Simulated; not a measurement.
# The refractive index n and extinction coefficient k of PtS₂

PtS₂ (space group P3̄m1, No. 164), with a = 3.543 Å and c = 5.039 Å. The run used LDA, for independent particles, on a mesh of 12 × 12 × 6 k-points, with Gaussian lines of 0.17 eV full width. The curves follow from the dielectric function for the field across the optic axis.

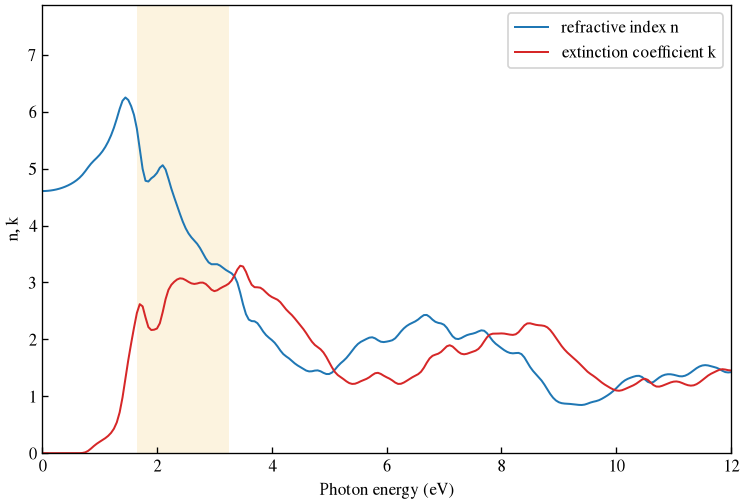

n is largest at 1.4 eV, with 6.25. Visible light is shaded.

Small bumps, above all near the onset, can be left over from the k-mesh. Local fields are left out. LDA as a rule gives too small a gap, while the missing spin–orbit coupling, sizeable for Pt, as a rule widens it.

Values given without a source come from calculations.

Run time: 56 s on 4 threads of AMD EPYC (Zen 3), shared host (SCF and optical response, LDA, PtS2, 3 atoms, k-mesh 8×8×5, cutoff 420 eV, dense mesh 12×12×6).
